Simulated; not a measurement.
# From PBEsol to G0W0: In2Se3 (layers cut from the bulk crystal)

Wanted: the gap of In2Se3 (layers cut from the bulk crystal) with a many-body correction, and the time that it takes.

Main program and level: unnamed code; PBEsol, then G0W0 on it, plane waves, PAW.

## (1) Set-up

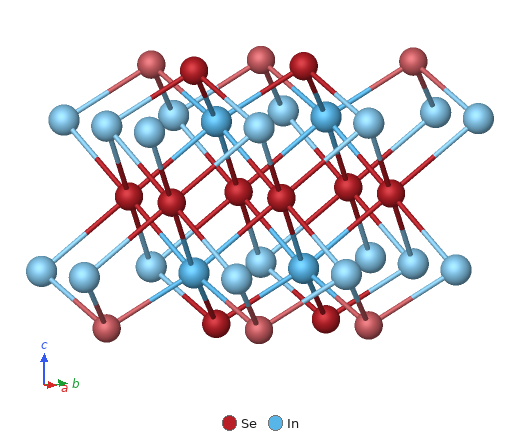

The cell as given, from the side, with the c axis up (selenium red, indium blue). 1×2×1 cells are drawn. Some periodic images of atoms are drawn too.

The cell holds 5 atoms: 3 Se and 2 In. Its edges and angles: a = 3.901 Å, b = 3.902 Å, c = 36.000 Å, α = 90.0°, β = 90.0°, γ = 120.0°. It derives from In2Se3. Vacuum lies along c.

The structure was relaxed with PBEsol-D3(BJ). The runs that relaxed it are not among those shown. The Coulomb interaction is cut off across the vacuum.

The logs state that the PAW files were generated under PBE.

## (2) Bands along the symmetry lines

Levels along a band path and on the mesh show where this functional puts the band edges.

This step: DFT, PBEsol, plane waves, PAW; PAW set soft_1.

input.yaml

```yaml
crystal:
  lattice:
    - [3.9010316537, 0.0005764493, 0.0]
    - [-1.9515920352, 3.3786674895, 0.0]
    - [0.0, 0.0, 36.0]
  atoms:
    - { symbol: Se, position: [0.3357286195, 0.6691266763, 0.4114452661] }
    - { symbol: In, position: [0.6689993375, 0.3357468449, 0.4490245448] }
    - { symbol: Se, position: [0.002670878, 0.002662688, 0.5] }
    - { symbol: In, position: [0.3363424185, 0.6695785311, 0.5509754552] }
    - { symbol: Se, position: [0.6696131365, 0.3361986997, 0.5885547339] }
  periodic: [true, true, false]
kpoints:
  mp_grid: { grid: [6, 6, 1] }
  band_path:
    path:
      - [0, 0, 0]
      - [0.5, 0, 0]
      - [0.3333333333333, 0.3333333333333, 0]
      - [0, 0, 0]
    npoints: 10
hamiltonian:
  xc: pbesol
  pseudopotentials: { kind: paw, paw: { folder: soft_1 }, xc_functional: pbe }
scf:
  occupations: { method: fermi_dirac, width: 0.02 }
  n_extra_bands: 5
output:
  eigenvalues: true
  write_density: true
  write_potential: true
  elf: true
  volumetric_format: npy
```

Run with:

```sh
> dft run input.yaml --threads 4 --pin off --max-ram 17510MiB --backend cpu --events-out ev --progress --plain --runs-dir out
```

Numbers of over 12 decimals in the logs are rounded to 6 here.

The program printed:

```text
scf.n_extra_bands = 5 over 37 filled bands (N_el = 74.0): the run solves 42 bands
Engine: dft, aarch64-unknown-linux-gnu
Pseudopotentials: kind: paw
Pseudopotential: Se, paw, valence charge 16, recommended cutoff 420 eV (normal), soft_1/Se.paw
Pseudopotential: In, paw, valence charge 13, recommended cutoff 420 eV (normal), soft_1/In.paw
Functional definition: PBEsol
  exchange = pbesol_x
  correlation = pbesol_c
Crystal: 5 atoms, lattice volume = 474.531 Å³
Basis set: ecut = 420 eV, 9401 PW (Γ)
Bands: 42, of which v1, the nominal top of the filled ones, is band 37 counted from 1 (36 counted from 0)
Symmetry: 2 space group operations
Space group: P-1 (ITA 2), of the structure as read, at distance tolerance 7.8e-5 Å
k-points: 20 of 36
Non-local potential: Se, projectors of the file, l = 0: 2, l = 1: 2, l = 2: 3, l = 3: 1
Non-local potential: In, projectors of the file, l = 0: 2, l = 1: 2, l = 2: 2, l = 3: 1
PAW form: soft (Blöchl's): semilocal exchange-correlation on the pseudo side does not see the compensation charge
PAW frozen core: Se, regenerated for the run's functional, and the local potential with it (the file was generated under x = pbe(κ = 0.804, μ = 0.219515), c = pbe(β = 0.066725))
PAW frozen core: In, regenerated for the run's functional, and the local potential with it (the file was generated under x = pbe(κ = 0.804, μ = 0.219515), c = pbe(β = 0.066725))
PAW one-centre angular grid: Se, 590 points (default); XC on 64 Gauss nodes
PAW one-centre angular grid: In, 590 points (default); XC on 64 Gauss nodes
Initial density: superposition of atomic densities (neutral atoms: chi_scale 0, normalization atom)
Initial wavefunctions: pseudopotential atomic-orbital guess
Functional: x = pbesol(κ = 0.804, μ = 0.123457), c = pbesol(β = 0.046)
SCF iter   1: F=—  HF=-27326.604680 eV  |F-HF|=—  |Δ(HF+E_count)|=         —  Δρ=1.64e-2  dr2=2.31e0  ethr=3.10e-3  ⟨swp⟩=15.7  Hψ=4927  notcnv=0
preconditioner: auto → Resta (q_TF=auto, 2.002 Å⁻¹)  ε∞=1.8  [insulator: Δε(μ)=0.913 eV  Ē_g=12.615 eV  σ=0.020 eV  W_gap=1.00  n_scr=76 (ndim 8)  ℏωp=11.3 eV  f_vac=0.722  D(μ)=0.00/eV (n_scr^D=0)  ε∞_Penn≈1.8  vacuum switching on, ρ_ref=1.2e-2 e/Å³]
SCF iter   2: F=—  HF=-27325.980655 eV  |F-HF|=—  |Δ(HF+E_count)|=   6.24e-1  Δρ=7.74e-3  dr2=5.59e-1  ethr=3.10e-3  ⟨swp⟩=4.1  Hψ=1657  notcnv=0  defer=17
SCF iter   3: F=—  HF=-27325.931400 eV  |F-HF|=—  |Δ(HF+E_count)|=   4.93e-2  Δρ=4.73e-3  dr2=2.82e-1  ethr=7.55e-4  ⟨swp⟩=4.8  Hψ=1509  notcnv=0  defer=17
SCF iter   4: F=—  HF=-27325.888601 eV  |F-HF|=—  |Δ(HF+E_count)|=   4.28e-2  Δρ=1.80e-3  dr2=1.12e-2  ethr=3.82e-4  ⟨swp⟩=4.0  Hψ=1420  notcnv=0  defer=17
SCF iter   5: F=—  HF=-27325.889068 eV  |F-HF|=—  |Δ(HF+E_count)|=   4.67e-4  Δρ=4.02e-4  dr2=6.48e-4  ethr=1.51e-5  ⟨swp⟩=3.1  Hψ=1587  notcnv=0  defer=17
SCF iter   6: F=—  HF=-27325.889127 eV  |F-HF|=—  |Δ(HF+E_count)|=   5.89e-5  Δρ=8.90e-5  dr2=3.19e-5  ethr=8.76e-7  ⟨swp⟩=3.0  Hψ=1776  notcnv=0  defer=17
SCF iter   7: F=—  HF=-27325.889247 eV  |F-HF|=—  |Δ(HF+E_count)|=   1.20e-4  Δρ=3.31e-5  dr2=3.43e-6  ethr=4.32e-8  ⟨swp⟩=2.9  Hψ=1856  notcnv=0  defer=17
SCF iter   8: F=—  HF=-27325.889251 eV  |F-HF|=—  |Δ(HF+E_count)|=   3.74e-6  Δρ=6.74e-6  dr2=2.21e-7  ethr=4.63e-9  ⟨swp⟩=3.0  Hψ=1322  notcnv=0  defer=17
SCF iter   9: F=-27325.889251 eV  HF=-27325.889251 eV  |F-HF|=1.04e-8  |Δ(HF+E_count)|=   1.67e-7  Δρ=1.63e-6  dr2=9.65e-9  ethr=1.35e-10  ⟨swp⟩=13.8  Hψ=3099  notcnv=0
SCF 1 converged in 9 iterations: F = -27325.889251 eV  dr2 = 9.65e-9
  greatest PAW one-centre occupation: 1.000 electrons in one spin orbital (limit 2), on the Se atom at site 4 (counted from 0), in its partial waves of l = 2
NSCF: frozen V_eff on 31 k-points
WARN: The output density's exchange-correlation potential varies sharply where the density is thin. Do not read a vacuum level from v_tot or v_xc, or from such a field of the output density. On a cell that repeats whose density bears no net charge and no dipole along the vacuum's axis use v_es (v_loc + v_h of the components); under efield.dipole_correction with no amplitude use v_es + v_field, which holds any externa [...]
SCF converged after 9 iterations
Free energy (F): -27325.889251 eV
Harris-Foulkes:  -27325.889251 eV  (|F-HF|=1.04e-8)
Internal energy: -27325.889242 eV  (E = F + TS)
E sigma→0 (E₀):  -27325.889247 eV
Entropy (-TS):   -0.000008 eV (-0.002 meV/atom)
Fermi energy:    -5.934536 eV
--- Per-component energies (eV) ---
  E_band       = -2243.455409
  E_kinetic    = 772.280867
  E_local      = -244118.552782  (includes V_loc(G=0)·N_el)
  E_nonlocal   = -399.600212
  E_hartree    = 121539.404934
  E_xc         = -536.133555
  E_vxc        = -449.254310  (∫ρ·V_xc dr)
  E_paw        = -14538.329482  (= ΣΔE_a)
  E_vpaw       = -1127.131743  (= ΣTr[D̂ρ^β])
  E_aug_tail   = -0.000827  (compensation charges beyond the density's cutoff)
  E_ewald      = 109951.544651
  E_core_change = 3.497162  (= ΣΔE_core)
  E_smearing   = -0.000008  (= −TS)
  E_closure    = 0.000000  (closes the sum)
  Σ components = -27325.889251   (vs F -27325.889251, Δ=0.00e0)
--- Band table (eV; the first three rows and the last of 20) ---
  k-point 0: bands = [... 33 lower, -6.2442, -6.2427, -6.1480, -6.1459, -4.5460, -3.1543, -2.9137, -0.9584, ... 1 higher]
  k-point 1: bands = [... 33 lower, -7.1821, -6.7285, -6.5624, -6.1314, -3.5502, -3.2559, -1.7885, -0.8953, ... 1 higher]
  k-point 2: bands = [... 33 lower, -7.6378, -7.1251, -6.5690, -6.2877, -5.0879, -2.9874, -2.1169, -0.5445, ... 1 higher]
  k-point 19: bands = [... 33 lower, -8.0957, -7.3697, -6.5054, -6.3819, -5.7537, -3.2904, -2.2591, -0.8009, ... 1 higher]
```

Run time: 13 s. Hardware: 4 threads of Arm Neoverse V1, shared host; peak memory 1.1 GiB; 49 s of CPU time.

Numbers from this step:

| Item | Value |
| --- | --- |
| filled bands | 37 |
| gap | 0.3674 eV |
| valence top at | k = (0.100, 0.000, 0.000) |
| conduction bottom at | M |
| least direct gap | 0.6280 eV |
| cell height | 36 Å |
| thickness between outer atoms | 6.376 Å |
| ionisation potential (top face) | 6.122 eV |
| electron affinity (top face) | 5.755 eV |

Over mesh and path the gap is 0.367 eV, from k = (0.100, 0.000, 0.000) to k = (0.500, 0.000, 0.000). The least direct gap found is 0.628 eV, at k = (0.500, 0.000, 0.000). The program's warnings for this run: xc potential rough in thin density.

The electronic bands at the labelled points (eV, zero at the top of the highest nominally filled band):

| point | band 34 | band 35 | band 36 | band 37 | band 38 | band 39 | band 40 | band 41 |
| --- | --- | --- | --- | --- | --- | --- | --- | --- |
| Γ | -0.12 | -0.12 | -0.03 | -0.02 | 1.58 | 2.97 | 3.21 | 5.16 |
| M | -1.97 | -1.25 | -0.38 | -0.26 | 0.37 | 2.83 | 3.86 | 5.32 |
| K | -2.70 | -1.21 | -1.21 | -0.78 | 2.32 | 2.32 | 4.82 | 6.48 |
| Γ | -0.12 | -0.12 | -0.03 | -0.02 | 1.58 | 2.97 | 3.21 | 5.16 |

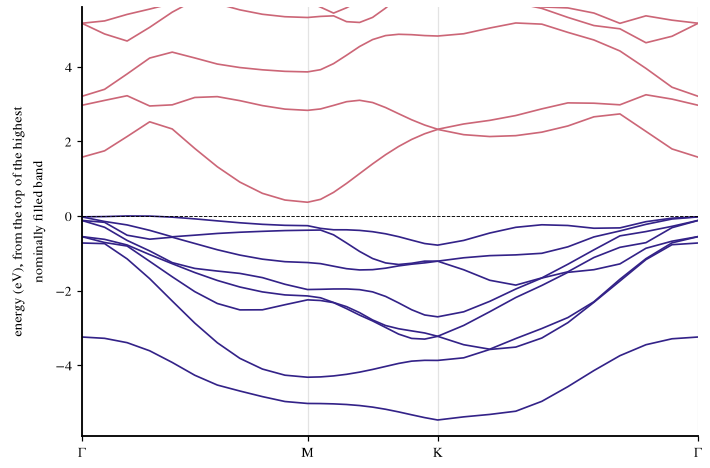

Electronic bands along the path; lines of filled and empty bands in two colours.

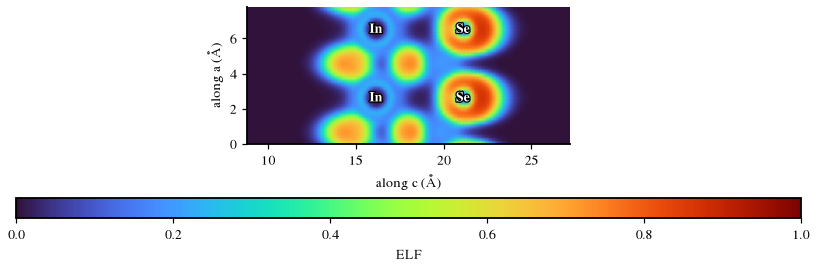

ELF in the ca plane at fractional y = 0.336, with atoms of In and Se within 0.2 Å of it. It is the smooth field of the valence electrons, not physical close to the nuclei. The far vacuum is left out of the map.

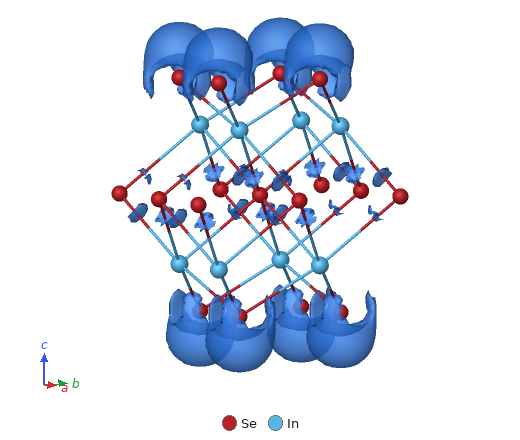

Surface of ELF = 0.79. 2×2×1 cells are drawn.

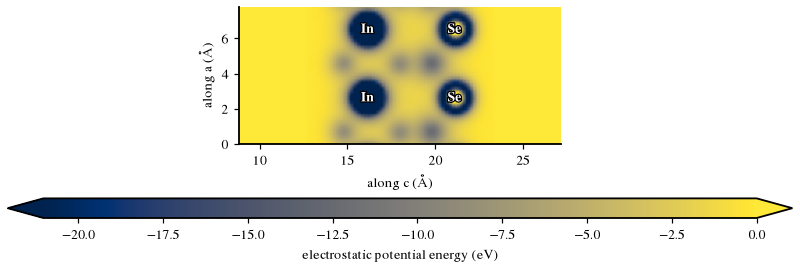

Electrostatic potential energy in the ca plane at fractional y = 0.336, with atoms of In and Se within 0.2 Å of it. With pseudopotentials it is smooth inside the atoms' cores, unlike the true potential. The far vacuum is left out of the map.

(Continued in part 2 of 3.)

[Paths, hosts, dates, memory and timing lines, banners, echoed tables and standing remarks are left out of the program output.]

[Logs are printed without paths, hosts, clocks, repeated set-up lines and the standing remarks that a program may print on its own settings, such as how far it seeks lower states.]

[Runs of the session that timed out or met a known fault of the program may be left out.]

[Cells called generated may have been cut or substituted from an entry of the Crystallography Open Database or the Materials Project.]

[Hosts, paths, dates, database ids (printed as entryN), source tags and the programs' standing remarks are cut or masked in the printed files.]
